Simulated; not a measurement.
Run report: MgF₂, geometry relaxation (part 1 of 2)

The run: geometry relaxation of MgF₂ (Fm-3m, 3 atoms in the cell). Method and program: DFT PBE, scalar-relativistic, plane waves, PAW, no spin polarisation.

The structure was made by swapping elements on the sites of another compound; it need not be a known phase. It belongs to a series of runs on one base structure; here: Cd -> Mg on all its sites, cell and atoms relaxed. Figures and captions count atoms from 1; the log counts them from 0 in places.

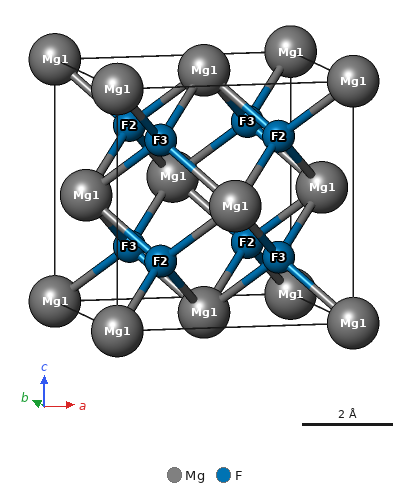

Figure 1. The structure as given in the input (ball-and-stick view of the cell 4 times as large as that of the calculation, set on its symmetry axes, seen slightly off an axis; atoms are numbered from 1 in the order of the input). An atom can appear more than once, as a periodic image. Near neighbours in the periodic cell (some may lie outside the picture): Mg has 8 F at 2.36 Å; F has 4 Mg at 2.36 Å.

### Summary

- outcome: converged
- space group (tolerance 0.01 Å): Fm-3m (225)
- electrons treated: 24
- free energy: −3545.0768 eV
- Fermi energy: 6.795 eV
- gap on the k-point mesh: 6.18 eV
- pressure: −0.01 GPa
- final volume: 31.23 Å³
- largest force (length of the vector) at the end: under 0.001 eV/Å
- final cell: a = 3.535 Å, b = 3.535 Å, c = 3.535 Å, α = 60.00°, β = 60.00°, γ = 60.00°
- hardware: 1 thread of Arm Neoverse V1, 24 GiB of memory available, shared host
- wall time: 5.6 s
- peak memory: 0.27 GiB

### Input file
```yaml
crystal:
  lattice:
    - [0.0, 2.7209671018, 2.7209671018]
    - [2.7209671018, 0.0, 2.7209671018]
    - [2.7209671018, 2.7209671018, 0.0]
  atoms:
    - { symbol: Mg, position: [0.0, 0.0, 0.0] }
    - { symbol: F, position: [0.25, 0.25, 0.25] }
    - { symbol: F, position: [0.75, 0.75, 0.75] }
basis:
  ecutwfc: 420
kpoints:
  mp_grid: { grid: [6, 6, 6] }
hamiltonian:
  xc: pbe
scf:
  occupations: { method: gaussian, width: 0.1 }
output:
  forces: true
  stress: true
  eigenvalues: true
relax:
  adjacent_minimum: "off"
  f_tol: 0.05
  max_steps: 60
  cell: { stress_tol: 0.5 }
```

Run as:
```bash
dft run input.yaml --threads 1 --pin off --max-ram 2560MiB --backend cpu --events-out ev --progress --plain --runs-dir out
```

### Output
```
Engine: dft, aarch64-unknown-linux-gnu
Pseudopotentials: kind: paw
Pseudopotential: Mg, paw, valence charge 10, recommended cutoff 420 eV (normal), Mg.paw
Pseudopotential: F, paw, valence charge 7, recommended cutoff 420 eV (normal), F.paw
Functional definition: PBE
  parameter kappa = 0.804
  parameter beta = 0.06672455060314922
  exchange = pbe_x(kappa = kappa, mu = beta*pi^2/3)
  correlation = pbe_c(beta = beta)
Crystal: 3 atoms, lattice volume = 40.290 Å³
Basis set: ecut = 420 eV, 749 PW (Γ), exchange–correlation on 54×54×54 points (8 copies of the dense FFT grid, shifted against one another)
Bands: 16, of which v1, the nominal top of the filled ones, is band 12 counted from 1 (11 counted from 0)
Symmetry: 48 space group operations
Space group: Fm-3m (ITA 225), of the structure as read, at distance tolerance 3.4e-5 Å
k-points: 16 of 216
Non-local potential: Mg, projectors of the file, l = 0: 3, l = 1: 2, l = 2: 1
Non-local potential: F, projectors of the file, l = 0: 2, l = 1: 2, l = 2: 1
PAW form: soft (Blöchl's): semilocal exchange-correlation on the pseudo side does not see the compensation charge
PAW one-centre angular grid: Mg, 110 points (default); XC on 64 Gauss nodes
PAW one-centre angular grid: F, 110 points (default); XC on 64 Gauss nodes
Initial density: superposition of atomic densities (neutral atoms: chi_scale 0, normalization atom), corrected by the library's trained network
Initial wavefunctions: pseudopotential atomic-orbital guess
Functional: x = pbe(κ = 0.804, μ = 0.2195149727645171), c = pbe(β = 0.06672455060314922)
SCF iter   1: F=—  HF=-3544.531268 eV  |F-HF|=—  |Δ(HF+E_count)|=         —  Δρ=9.86e-4  dr2=2.52e-4  ethr=1.77e-3  ⟨swp⟩=5.6  Hψ=1247  notcnv=0
preconditioner: auto → none  [insulator: Δε(μ)=4.669 eV  Ē_g=17.376 eV  σ=0.100 eV  W_gap=1.00  n_scr=14 (ndim 8)  ℏωp=23.4 eV  f_vac=0.126  D(μ)=0.00/eV (n_scr^D=0)  ε∞_Penn≈2.8]
SCF iter   2: F=—  HF=-3544.530736 eV  |F-HF|=—  |Δ(HF+E_count)|=   5.31e-4  Δρ=4.26e-4  dr2=6.35e-5  ethr=1.05e-6  ⟨swp⟩=3.0  Hψ=622  notcnv=0
SCF iter   3: F=—  HF=-3544.531373 eV  |F-HF|=—  |Δ(HF+E_count)|=   6.36e-4  Δρ=2.74e-4  dr2=1.65e-5  ethr=2.65e-7  ⟨swp⟩=2.0  Hψ=447  notcnv=0
SCF iter   4: F=—  HF=-3544.531387 eV  |F-HF|=—  |Δ(HF+E_count)|=   1.47e-5  Δρ=8.53e-5  dr2=1.36e-6  ethr=6.89e-8  ⟨swp⟩=2.1  Hψ=376  notcnv=0
SCF iter   5: F=—  HF=-3544.531387 eV  |F-HF|=—  |Δ(HF+E_count)|=   6.78e-7  Δρ=3.90e-5  dr2=2.04e-7  ethr=5.66e-9  ⟨swp⟩=2.6  Hψ=405  notcnv=0
SCF iter   6: F=-3544.531387 eV  HF=-3544.531387 eV  |F-HF|=2.29e-8  |Δ(HF+E_count)|=   3.41e-8  Δρ=1.16e-5  dr2=1.95e-8  ethr=4.17e-10  ⟨swp⟩=5.6  Hψ=1177  notcnv=0
SCF 1 converged in 6 iterations: F = -3544.531387 eV  dr2 = 1.95e-8
  greatest PAW one-centre occupation: 1.000 electrons in one spin orbital (limit 2), on the Mg atom at site 0 (counted from 0), in its partial waves of l = 0
relax step   1: F+E_penalty+E_count = -3544.53138657 eV  Δ(F+E_penalty+E_count) = +0.000e0 eV  max|allowed force component| = 1.927e-19 eV/Å  Δτ_max = 0.0000 Å  P = -15.454 GPa  Ω = 40.290 Å³  (6 SCF iters, dr2 threshold 1.00e-7 eV, accepted)
Crystal: 3 atoms, lattice volume = 34.658 Å³
Basis set: ecut = 420 eV, 645 PW (Γ), exchange–correlation on 54×54×54 points (8 copies of the dense FFT grid, shifted against one another)
Initial density: handed on by an earlier stage of this run
Initial wavefunctions: those handed on with the density
iter 1 solved again at ethr=2.03e-4 eV; its pass at ethr=3.10e-3 eV (dr2=4.87e-2 eV) is discarded
SCF iter   1: F=—  HF=-3545.007605 eV  |F-HF|=—  |Δ(HF+E_count)|=         —  Δρ=1.06e-2  dr2=4.88e-2  ethr=2.03e-4  ⟨swp⟩=1.0  Hψ=1599  notcnv=0
preconditioner: auto → none  [insulator: Δε(μ)=5.310 eV  Ē_g=18.687 eV  σ=0.100 eV  W_gap=1.00  n_scr=14 (ndim 8)  ℏωp=25.2 eV  f_vac=0.086  D(μ)=0.00/eV (n_scr^D=0)  ε∞_Penn≈2.8]
SCF iter   2: F=—  HF=-3544.985437 eV  |F-HF|=—  |Δ(HF+E_count)|=   2.22e-2  Δρ=6.00e-3  dr2=9.00e-3  ethr=2.03e-4  ⟨swp⟩=2.1  Hψ=495  notcnv=0
SCF iter   3: F=—  HF=-3544.983884 eV  |F-HF|=—  |Δ(HF+E_count)|=   1.55e-3  Δρ=3.46e-3  dr2=2.46e-3  ethr=3.75e-5  ⟨swp⟩=2.0  Hψ=448  notcnv=0
SCF iter   4: F=—  HF=-3544.983237 eV  |F-HF|=—  |Δ(HF+E_count)|=   6.47e-4  Δρ=6.06e-4  dr2=6.74e-5  ethr=1.02e-5  ⟨swp⟩=2.1  Hψ=352  notcnv=0
SCF iter   5: F=—  HF=-3544.983546 eV  |F-HF|=—  |Δ(HF+E_count)|=   3.09e-4  Δρ=1.03e-4  dr2=2.56e-6  ethr=2.81e-7  ⟨swp⟩=2.0  Hψ=448  notcnv=0
SCF iter   6: F=-3544.983550 eV  HF=-3544.983550 eV  |F-HF|=3.06e-9  |Δ(HF+E_count)|=   3.32e-6  Δρ=7.49e-6  dr2=1.33e-8  ethr=1.25e-9  ⟨swp⟩=6.9  Hψ=1249  notcnv=0
SCF 2 converged in 6 iterations: F = -3544.983550 eV  dr2 = 1.33e-8
relax step   2: F+E_penalty+E_count = -3544.98354952 eV  Δ(F+E_penalty+E_count) = -4.522e-1 eV  max|allowed force component| = 4.770e-18 eV/Å  Δτ_max = 0.0000 Å  P = -8.039 GPa  Ω = 34.658 Å³  energy of the carried Pulay correction = +2.250e-2 eV  (6 SCF iters, dr2 threshold 3.00e-7 eV, accepted)
Crystal: 3 atoms, lattice volume = 30.117 Å³
Basis set: ecut = 420 eV, 609 PW (Γ), exchange–correlation on 54×54×54 points (8 copies of the dense FFT grid, shifted against one another)
iter 1 solved again at ethr=1.53e-4 eV; its pass at ethr=3.10e-3 eV (dr2=3.68e-2 eV) is discarded
SCF iter   1: F=—  HF=-3545.090428 eV  |F-HF|=—  |Δ(HF+E_count)|=         —  Δρ=1.04e-2  dr2=3.69e-2  ethr=1.53e-4  ⟨swp⟩=1.0  Hψ=1600  notcnv=0
preconditioner: auto → none  [insulator: Δε(μ)=6.282 eV  Ē_g=20.270 eV  σ=0.100 eV  W_gap=1.00  n_scr=14 (ndim 8)  ℏωp=27.1 eV  f_vac=0.058  D(μ)=0.00/eV (n_scr^D=0)  ε∞_Penn≈2.8]
SCF iter   2: F=—  HF=-3545.073075 eV  |F-HF|=—  |Δ(HF+E_count)|=   1.74e-2  Δρ=4.79e-3  dr2=6.29e-3  ethr=1.53e-4  ⟨swp⟩=2.0  Hψ=496  notcnv=0
SCF iter   3: F=—  HF=-3545.071590 eV  |F-HF|=—  |Δ(HF+E_count)|=   1.48e-3  Δρ=1.29e-3  dr2=2.47e-4  ethr=2.62e-5  ⟨swp⟩=2.0  Hψ=416  notcnv=0
SCF iter   4: F=—  HF=-3545.071795 eV  |F-HF|=—  |Δ(HF+E_count)|=   2.05e-4  Δρ=7.61e-4  dr2=1.12e-4  ethr=1.03e-6  ⟨swp⟩=2.1  Hψ=384  notcnv=0
SCF iter   5: F=—  HF=-3545.071770 eV  |F-HF|=—  |Δ(HF+E_count)|=   2.45e-5  Δρ=1.02e-4  dr2=1.49e-6  ethr=4.67e-7  ⟨swp⟩=2.0  Hψ=369  notcnv=0
SCF iter   6: F=-3545.071772 eV  HF=-3545.071772 eV  |F-HF|=8.15e-9  |Δ(HF+E_count)|=   2.07e-6  Δρ=9.15e-6  dr2=6.53e-9  ethr=1.25e-9  ⟨swp⟩=7.0  Hψ=1244  notcnv=0
SCF 3 converged in 6 iterations: F = -3545.071772 eV  dr2 = 6.53e-9
relax step   3: F+E_penalty+E_count = -3545.07177236 eV  Δ(F+E_penalty+E_count) = -8.822e-2 eV  max|allowed force component| = 3.421e-18 eV/Å  Δτ_max = 0.0000 Å  P = +4.866 GPa  Ω = 30.117 Å³  energy of the carried Pulay correction = +4.328e-2 eV  (6 SCF iters, dr2 threshold 3.00e-7 eV, accepted)
Crystal: 3 atoms, lattice volume = 31.533 Å³
iter 1 solved again at ethr=1.86e-5 eV; its pass at ethr=3.10e-3 eV (dr2=4.47e-3 eV) is discarded
SCF iter   1: F=—  HF=-3545.086454 eV  |F-HF|=—  |Δ(HF+E_count)|=         —  Δρ=3.58e-3  dr2=4.46e-3  ethr=1.86e-5  ⟨swp⟩=1.0  Hψ=1546  notcnv=0
preconditioner: auto → none  [insulator: Δε(μ)=6.165 eV  Ē_g=19.944 eV  σ=0.100 eV  W_gap=1.00  n_scr=14 (ndim 8)  ℏωp=26.5 eV  f_vac=0.093  D(μ)=0.00/eV (n_scr^D=0)  ε∞_Penn≈2.8]
SCF iter   2: F=—  HF=-3545.084546 eV  |F-HF|=—  |Δ(HF+E_count)|=   1.91e-3  Δρ=1.53e-3  dr2=7.56e-4  ethr=1.86e-5  ⟨swp⟩=2.1  Hψ=483  notcnv=0
SCF iter   3: F=—  HF=-3545.084381 eV  |F-HF|=—  |Δ(HF+E_count)|=   1.65e-4  Δρ=2.62e-4  dr2=1.49e-5  ethr=3.15e-6  ⟨swp⟩=2.6  Hψ=405  notcnv=0
SCF iter   4: F=—  HF=-3545.084603 eV  |F-HF|=—  |Δ(HF+E_count)|=   2.22e-4  Δρ=1.45e-4  dr2=2.97e-6  ethr=6.23e-8  ⟨swp⟩=2.0  Hψ=384  notcnv=0
SCF iter   5: F=-3545.084602 eV  HF=-3545.084602 eV  |F-HF|=1.30e-7  |Δ(HF+E_count)|=   7.37e-7  Δρ=2.64e-5  dr2=1.97e-7  ethr=1.25e-9  ⟨swp⟩=3.8  Hψ=1164  notcnv=0
SCF 4 converged in 5 iterations: F = -3545.084602 eV  dr2 = 1.97e-7
relax step   4: F+E_penalty+E_count = -3545.08460208 eV  Δ(F+E_penalty+E_count) = -1.283e-2 eV  max|allowed force component| = 4.722e-18 eV/Å  Δτ_max = 0.0000 Å  P = -0.232 GPa  Ω = 31.533 Å³  energy of the carried Pulay correction = +3.652e-2 eV  (5 SCF iters, dr2 threshold 3.00e-7 eV, accepted)
Basis set: ecut = 420 eV, 609 PW (Γ), exchange–correlation on 48×48×48 points (8 copies of the dense FFT grid, shifted against one another)
Initial wavefunctions: pseudopotential atomic-orbital guess (no wavefunctions were taken with the density)
iter 1 solved again at ethr=1.92e-7 eV; its pass at ethr=3.10e-3 eV (dr2=4.62e-5 eV) is discarded
SCF iter   1: F=—  HF=-3545.075297 eV  |F-HF|=—  |Δ(HF+E_count)|=         —  Δρ=1.04e-3  dr2=4.63e-5  ethr=1.92e-7  ⟨swp⟩=2.9  Hψ=1919  notcnv=0
preconditioner: auto → none  [insulator: Δε(μ)=6.118 eV  Ē_g=19.899 eV  σ=0.100 eV  W_gap=1.00  n_scr=14 (ndim 8)  ℏωp=26.5 eV  f_vac=0.096  D(μ)=0.00/eV (n_scr^D=0)  ε∞_Penn≈2.8]
SCF iter   2: F=—  HF=-3545.075720 eV  |F-HF|=—  |Δ(HF+E_count)|=   4.23e-4  Δρ=4.44e-4  dr2=1.40e-5  ethr=1.92e-7  ⟨swp⟩=2.0  Hψ=384  notcnv=0
SCF iter   3: F=—  HF=-3545.075730 eV  |F-HF|=—  |Δ(HF+E_count)|=   1.01e-5  Δρ=2.08e-4  dr2=1.72e-6  ethr=5.82e-8  ⟨swp⟩=2.1  Hψ=338  notcnv=0
SCF iter   4: F=—  HF=-3545.075730 eV  |F-HF|=—  |Δ(HF+E_count)|=   1.96e-7  Δρ=1.18e-5  dr2=1.17e-8  ethr=7.15e-9  ⟨swp⟩=2.0  Hψ=384  notcnv=0
SCF iter   5: F=-3545.075730 eV  HF=-3545.075730 eV  |F-HF|=1.04e-9  |Δ(HF+E_count)|=   1.62e-8  Δρ=2.42e-6  dr2=6.24e-10  ethr=1.25e-11  ⟨swp⟩=4.6  Hψ=952  notcnv=0
SCF 5 converged in 5 iterations: F = -3545.075730 eV  dr2 = 6.24e-10
relax step   5: F+E_penalty+E_count = -3545.07572972 eV  Δ(F+E_penalty+E_count) = +8.872e-3 eV  max|allowed force component| = 3.951e-18 eV/Å  Δτ_max = 0.0000 Å  P = -0.989 GPa  Ω = 31.533 Å³  stress off target by 9.89e-1 GPa  SCF on the basis re-selected at this cell (its energy is not comparable with the rows above)  (5 SCF iters)
basis re-selected at this cell: Δ(F+E_penalty+E_count) = +8.872e-3 eV, ΔP = -0.757 GPa vs the last step (what re-selecting the basis moved, of the pressure what is left beyond the Pulay correction that the steps carried, after the strain that the cell walked since its last selection, with what the two solves' SCF thresholds leave and, on support functions, any second-order correction that the steps lacked; it is no measure of the basis error at this ecutwfc). The dense FFT grid was sized anew with the basis: this SCF ran on 24×24×24 points, the steps before it on 27×27×27, so part of this shift can come from that change (see relax.cell in the input reference). This SCF's stress stands 9.89e-1 GPa from its target on what of the cell is left free (relax.cell.stress_tol is 5.00e-1 GPa) and its largest allowed force component is 3.95e-18 eV/Å (relax.f_tol is 5.00e-2 eV/Å): not within both, so this SCF does not close the relaxation
Crystal: 3 atoms, lattice volume = 31.233 Å³
iter 1 solved again at ethr=7.54e-7 eV; its pass at ethr=3.10e-3 eV (dr2=1.81e-4 eV) is discarded
```
